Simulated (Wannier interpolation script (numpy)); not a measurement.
# Hall conductivity of ferromagnetic VAu₄

VAu₄ (space group I4/m, No. 87), with a = 6.491 Å and c = 4.030 Å. The ferromagnetic state has a spin moment of 1.99 μB a primitive cell. Bands with spin–orbit coupling from PBE in Quantum ESPRESSO were turned into Wannier functions on 3 × 3 × 3 k-points and interpolated to 42 × 42 × 42 for the sum, with Fermi occupations at 300 K. Moments lie along the c axis. Positive values count along the magnetisation (the majority spins point the other way).

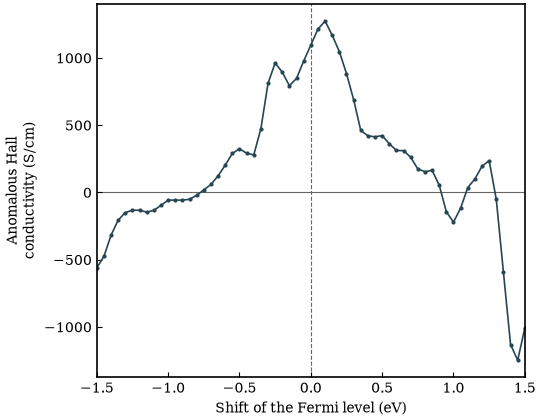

At the Fermi level the anomalous Hall conductivity is 1100 S/cm. It is sensitive to the filling: within 0.1 eV to either side it ranges from 849 to 1270 S/cm. Other potentials or Wannier functions can move such values by a tenth or more. Small kinks in the curve can come from the finite mesh. Moving along the axis means filling or emptying the same bands, so it only hints at what an alloy would do. Only the intrinsic part is computed, which comes from the bands of the perfect crystal; scattering at impurities adds to it in experiment.

Measured cost of this study's runs, whether or not they are used above (PBE, spin-orbit, VAu4, 5 atoms, cutoff 857.2 eV), on shared hosts:

| program | run | k-mesh | hardware | wall time |
| --- | --- | --- | --- | --- |
| Quantum ESPRESSO's pw.x | SCF | 5×5×5 | 4 MPI ranks of Intel Xeon 6975P-C (Granite Rapids) | 3.7 min |
| Quantum ESPRESSO's pw.x | states at fixed density | 3×3×3 | 4 MPI ranks of Intel Xeon 6975P-C (Granite Rapids) | 3.2 min |
| Wannier interpolation script | sums over meshes up to 42×42×42 | 3×3×3 | 4 threads of Intel Xeon 6975P-C (Granite Rapids) | 2.5 min |

Each time is that of one step. Some steps read the files of earlier runs, which need not all be listed here.
